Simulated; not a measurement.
**What a change does: single-point calculation on NiO2**

System: NiO2 (R-3m, 3 atoms in the cell).
Method of run A: Kohn-Sham DFT of a periodic cell, PBEsol, built-in PAW, no spin polarisation.

The structure derives from a Materials Project entry. Text and figures count atoms from 1; the logs count them from 0 in places.

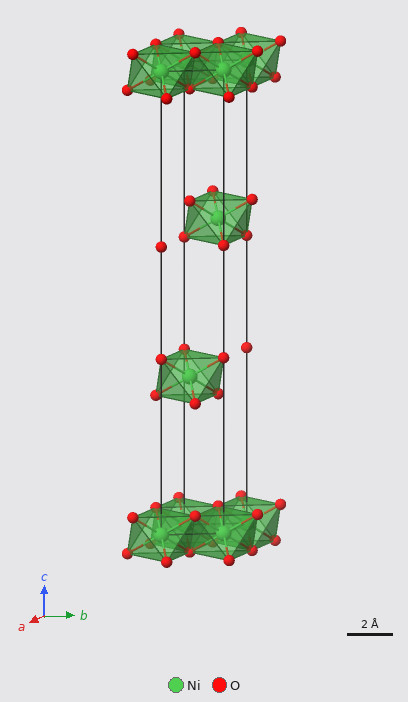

**Figure 1.** The structure (polyhedral view of the cell 3 times as large as that of the calculation, set on its symmetry axes, seen slightly off an axis; polyhedra are completed across the faces of the cell).

Input file, run A:
```yaml
crystal:
  lattice:
    - [1.4021288975, 0.8095194964, 6.9742947559]
    - [-1.4021288975, 0.8095194964, 6.9742947559]
    - [0.0, -1.6190389928, 6.9742947559]
  atoms:
    - { symbol: Ni, position: [0.0, 0.0, 0.0] }
    - { symbol: O, position: [0.378789, 0.378789, 0.378789] }
    - { symbol: O, position: [0.621211, 0.621211, 0.621211] }
hamiltonian:
  xc: pbesol
  pseudopotentials: { kind: paw }
kpoints:
  mp_grid: { grid: [11, 11, 11] }
scf:
  occupations: { method: fermi_dirac, width: 0.05 }
output:
  forces: true
  stress: true
  eigenvalues: true
```

Launched with:
```bash
dft run input.yaml --threads 2 --pin off --max-ram 5632MiB --backend cpu --events-out ev --progress --plain --runs-dir out
```

Hardware: 2 threads of Intel Xeon @ 2.50GHz (Skylake/Cascade Lake), 189 GiB of memory available, shared host.

Output, shortened to warnings, some set-up lines, iterations and results (run A):
```
Basis set: ecut = 420 eV, 941 PW (Γ), FFT grids on a1−a3, a2−a3, a3, exchange–correlation on 40×40×96 points (8 copies of the dense FFT grid, shifted against one another)
Symmetry: 12 space group operations
k-points: 146 of 1331
Initial density: superposition of atomic densities (neutral atoms: chi_scale 0, normalization atom), corrected by the library's trained network
[...]
SCF iter   1: F=—  HF=-6923.833595 eV  |F-HF|=—  |Δ(HF+E_count)|=         —  Δρ=1.27e-2  dr2=4.23e-2  ethr=1.77e-3  ⟨swp⟩=6.1  Hψ=14137  notcnv=0
SCF iter   2: F=—  HF=-6923.821828 eV  |F-HF|=—  |Δ(HF+E_count)|=   1.18e-2  Δρ=8.77e-3  dr2=2.48e-2  ethr=1.41e-4  ⟨swp⟩=2.4  Hψ=6140  notcnv=0
SCF iter   3: F=—  HF=-6923.829360 eV  |F-HF|=—  |Δ(HF+E_count)|=   7.53e-3  Δρ=1.59e-2  dr2=9.47e-2  ethr=8.28e-5  ⟨swp⟩=2.2  Hψ=4799  notcnv=0  recentre
SCF iter   4: F=—  HF=-6923.819209 eV  |F-HF|=—  |Δ(HF+E_count)|=   1.02e-2  Δρ=1.68e-3  dr2=3.92e-4  ethr=8.28e-5  ⟨swp⟩=2.3  Hψ=4776  notcnv=0
SCF iter   5: F=—  HF=-6923.819200 eV  |F-HF|=—  |Δ(HF+E_count)|=   8.12e-6  Δρ=2.35e-4  dr2=6.89e-6  ethr=1.31e-6  ⟨swp⟩=2.2  Hψ=4788  notcnv=0
SCF iter   6: F=—  HF=-6923.819236 eV  |F-HF|=—  |Δ(HF+E_count)|=   3.54e-5  Δρ=5.40e-5  dr2=4.17e-7  ethr=2.30e-8  ⟨swp⟩=2.3  Hψ=5073  notcnv=0
SCF iter   7: F=-6923.819236 eV  HF=-6923.819236 eV  |F-HF|=1.06e-8  |Δ(HF+E_count)|=   2.71e-8  Δρ=7.34e-6  dr2=9.10e-9  ethr=3.33e-10  ⟨swp⟩=7.3  Hψ=14353  notcnv=0
SCF 1 converged in 7 iterations: F = -6923.819236 eV  dr2 = 9.10e-9
SCF converged after 7 iterations
Free energy (F): -6923.819236 eV
Harris-Foulkes:  -6923.819236 eV  (|F-HF|=1.06e-8)
Internal energy: -6923.819235 eV  (E = F + TS)
E sigma→0 (E₀):  -6923.819235 eV
Entropy (-TS):   -0.000001 eV (-0.000 meV/atom)
Fermi energy:    2.525371 eV
--- Per-component energies (eV) ---
  E_band       = -658.512450
  E_kinetic    = 622.048345
  E_local      = -9967.154110  (includes V_loc(G=0)·N_el)
  E_nonlocal   = 723.515832
  E_hartree    = 4415.261637
  E_xc         = -228.376667
  E_vxc        = -293.862736  (∫ρ·V_xc dr)
  E_paw        = -1887.718745  (= ΣΔE_a)
  E_vpaw       = -573.590678  (= ΣTr[D̂ρ^β])
  E_aug_tail   = 0.004729  (compensation charges beyond the density's cutoff)
  E_ewald      = -601.668119
  E_core_change = 0.267865  (= ΣΔE_core)
  E_smearing   = -0.000001  (= −TS)
  E_closure    = 0.000000  (closes the sum)
  Σ components = -6923.819236   (vs F -6923.819236, Δ=0.00e0)
--- Forces (eV/Å), atoms counted from 1 ---
  atom   1  Ni     0.00000000     0.00000000    -0.00000000
  atom   2  O      0.00000000    -0.00000000    -0.50179405
  atom   3  O      0.00000000     0.00000000     0.50179405
  max |Σ_I F_I| component: 1.11e-16 eV/Å
--- Stress (GPa, compression-positive) ---
       -4.094838       0.000000       0.000000
        0.000000      -4.094838      -0.000000
        0.000000      -0.000000      -3.238383
  P = ⅓ Tr σ = -3.8094 GPa (-38.094 kbar)
```

The input of run B differs as follows (lines with − go, lines with + come):
```diff
+  max_iter: 60
+magnetization:
+  spin_polarized: true
+  initial_magnetization: 15
```

Predict how the results change.

The energy is the same within 0.01 meV per atom. With spin allowed, the absolute moment of the cell comes to 0.00 μB. The SCF takes 13 iterations against 7. On the same kind of shared host run B took about 4.6 times as long. The two runs start from different initial densities, which also moves the count.

Output, shortened to warnings, some set-up lines, iterations and results (run B):
```
Warning: where an SCF of this run starts from atoms to list the orders of its open shells, Ni (site 0, from 0) starts with 2.00 μB on its 3d shell, in the place of the 5.00 μB that the deck gives it: its open shells can hold no more by Hund's first rule. To start from spheres of the given moment, type scf.initial_density.shell_occupations: []
Warning: where an SCF of this run starts from atoms to list the orders of its open shells, O (sites 1, 2, from 0) starts with 2.00 μB on its 2p shell, in the place of the 5.00 μB that the deck gives it: its open shells can hold no more by Hund's first rule. To start from spheres of the given moment, type scf.initial_density.shell_occupations: []
WARN: the starting moments were not kept: the SCF closed with an absolute magnetisation of 4.1e-7 μB, where they sum to 15 μB in size (3 sites). That is at most 0.1 of that sum. Measured as dr2_m measures the in/out step, that magnetisation stands 1.1e-13 eV from none, at or under the dr2_threshold of 1.0e-7 eV: it is no larger than a step whose dr2_m would equal this threshold. The system may …
Basis set: ecut = 420 eV, 941 PW (Γ), FFT grids on a1−a3, a2−a3, a3, exchange–correlation on 40×40×96 points (8 copies of the dense FFT grid, shifted against one another)
Symmetry: 12 space group operations
k-points: 146 of 1331
Initial density: superposition of atomic densities (chi_scale 0.1, normalization cell, long waves kept (reshape's long-wave potential 0.55 eV rms))
[...]
SCF iter   1: F=—  HF=-6834.330780 eV  |F-HF|=—  |Δ(HF+E_count)|=         —  Δρ=2.98e-1 (↑1.46e-1 ↓2.98e-1)  dr2=2.79e1  dr2_m=1.96e1  M=15.000 μB ∫|m|=15.000 μB  β_m=0.30  …
SCF iter   2: F=—  HF=-6924.451265 eV  |F-HF|=—  |Δ(HF+E_count)|=         —  Δρ=3.41e-1 (↑2.03e-1 ↓3.41e-1)  dr2=2.31e1  dr2_m=2.72e1  M=0.007 μB ∫|m|=0.197 μB  β_m=0.30  …
SCF iter   3: F=—  HF=-6922.572402 eV  |F-HF|=—  |Δ(HF+E_count)|=    1.88e0  Δρ=2.16e-1 (↑2.16e-1 ↓1.61e-1)  dr2=5.21e0  dr2_m=1.34e1  M=0.001 μB ∫|m|=0.177 μB  β_m=0.35  …
SCF iter   4: F=—  HF=-6923.190009 eV  |F-HF|=—  |Δ(HF+E_count)|=   6.18e-1  Δρ=1.48e-1 (↑9.62e-2 ↓1.48e-1)  dr2=2.66e0  dr2_m=5.87e0  M=0.000 μB ∫|m|=0.111 μB  β_m=0.42  …
SCF iter   5: F=—  HF=-6923.788713 eV  |F-HF|=—  |Δ(HF+E_count)|=   5.99e-1  Δρ=6.84e-3 (↑6.84e-3 ↓6.28e-3)  dr2=8.74e-3  dr2_m=1.49e-2  M=0.000 μB ∫|m|=0.023 μB  β_m=0.55  …
SCF iter   6: F=—  HF=-6923.815748 eV  |F-HF|=—  |Δ(HF+E_count)|=   2.70e-2  Δρ=1.69e-3 (↑1.69e-3 ↓1.24e-3)  dr2=1.55e-3  dr2_m=4.29e-4  M=0.000 μB ∫|m|=0.009 μB  β_m=0.69  …
SCF iter   7: F=—  HF=-6923.819146 eV  |F-HF|=—  |Δ(HF+E_count)|=   3.40e-3  Δρ=6.65e-4 (↑6.65e-4 ↓1.81e-4)  dr2=1.47e-4  dr2_m=3.85e-5  M=0.000 μB ∫|m|=0.002 μB  β_m=0.73  …
SCF iter   8: F=—  HF=-6923.819245 eV  |F-HF|=—  |Δ(HF+E_count)|=   9.95e-5  Δρ=1.51e-4 (↑1.51e-4 ↓1.18e-4)  dr2=1.78e-5  dr2_m=3.20e-6  M=0.000 μB ∫|m|=0.001 μB  β_m=0.73  …
SCF iter   9: F=—  HF=-6923.819236 eV  |F-HF|=—  |Δ(HF+E_count)|=   9.30e-6  Δρ=5.15e-5 (↑2.88e-5 ↓5.15e-5)  dr2=1.36e-6  dr2_m=2.07e-7  M=-0.000 μB ∫|m|=0.000 μB  β_m=0.77  …
SCF iter  10: F=—  HF=-6923.819236 eV  |F-HF|=—  |Δ(HF+E_count)|=   2.53e-7  Δρ=1.16e-5 (↑6.64e-6 ↓1.16e-5)  dr2=3.72e-8  dr2_m=2.47e-8  M=-0.000 μB ∫|m|=0.000 μB  β_m=0.76  …
SCF iter  11: F=—  HF=-6923.819236 eV  |F-HF|=—  |Δ(HF+E_count)|=   1.43e-8  Δρ=1.23e-6 (↑1.23e-6 ↓8.84e-7)  dr2=2.71e-10  dr2_m=3.85e-10  M=0.000 μB ∫|m|=0.000 μB  β_m=0.79  …
SCF iter  12: F=—  HF=-6923.819236 eV  |F-HF|=—  |Δ(HF+E_count)|=  9.00e-11  Δρ=2.34e-7 (↑2.34e-7 ↓1.58e-7)  dr2=1.26e-11  dr2_m=1.03e-11  M=0.000 μB ∫|m|=0.000 μB  β_m=0.89  …
SCF iter  13: F=-6923.819236 eV  HF=-6923.819236 eV  |F-HF|=2.18e-11  |Δ(HF+E_count)|=  4.55e-12  Δρ=1.39e-7 (↑1.39e-7 ↓1.20e-7)  dr2=2.41e-11  dr2_m=9.55e-14  M=0.000 μB …
SCF 1 converged in 13 iterations: F = -6923.819236 eV  dr2 = 2.41e-11
WARN: the starting moments were not kept: the SCF closed with an absolute magnetisation of 4.1e-7 μB, where they sum to 15 μB in size (3 sites). That is at most 0.1 of that sum. Measured as dr2_m measures the in/out step, that magnetisation stands 1.1e-13 eV from none, at or under the dr2_threshold …
SCF converged after 13 iterations
Magnetization: 0.0000 μB (15.0000 up, 15.0000 down)
Absolute magnetization: 0.0000 μB (∫|ρ↑−ρ↓|, with the PAW one-centre terms)
Spin contamination: 0.0000 ħ² per cell (⟨S²⟩ above its minimum at these occupations)
Per-site moments (μB) at R_I (Å): [(-1.2990104851670374e-7, 0.7745569663953489), (9.280084735031299e-8, 0.7745569663953489), (9.280084730451302e-8, 0.7745569663953493)]
Free energy (F): -6923.819236 eV
Harris-Foulkes:  -6923.819236 eV  (|F-HF|=2.18e-11)
Internal energy: -6923.819235 eV  (E = F + TS)
E sigma→0 (E₀):  -6923.819235 eV
Entropy (-TS):   -0.000001 eV (-0.000 meV/atom)
Fermi energy:    2.525328 eV
--- Per-component energies (eV) ---
  E_band       = -658.513875
  E_kinetic    = 622.048605
  E_local      = -9967.155483  (includes V_loc(G=0)·N_el)
  E_nonlocal   = 723.515655
  E_hartree    = 4415.262969
  E_xc         = -228.376751
  E_vxc        = -293.862845  (∫ρ·V_xc dr)
  E_paw        = -1887.718705  (= ΣΔE_a)
[...]
```

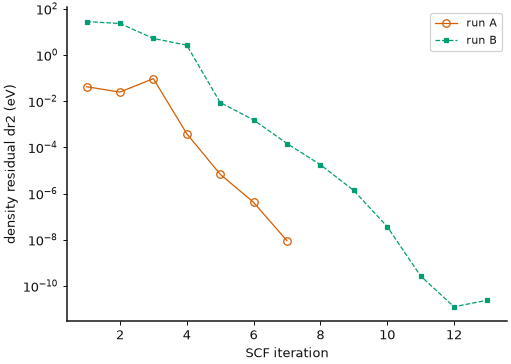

**Figure 2.** Convergence of the two runs: density residual dr2 against the SCF iteration. Run A takes 7 iterations in all, and run B takes 13.

The two runs side by side:

```tsv
quantity	run A	run B
outcome	converged	converged
free energy per atom (eV)	−2307.9397	−2307.9397
gap on the mesh (eV)	1.25	1.25
pressure (GPa)	−3.81	−3.81
largest force (eV/Å)	0.502	0.502
SCF iterations	7	13
irreducible k-points	146	146
plane waves at Γ	941	941
net moment of the cell (μB)	–	0.00
absolute moment of the cell (μB)	–	0.00
wall time (shared host)	6.9 s	32 s
```

For run B: This input holds a deliberate fault: an impossible spin (`magnetization`). It did no harm here: the run converged to the energy of the sound run within 1 meV per atom. Warnings: some starting moments were not kept.
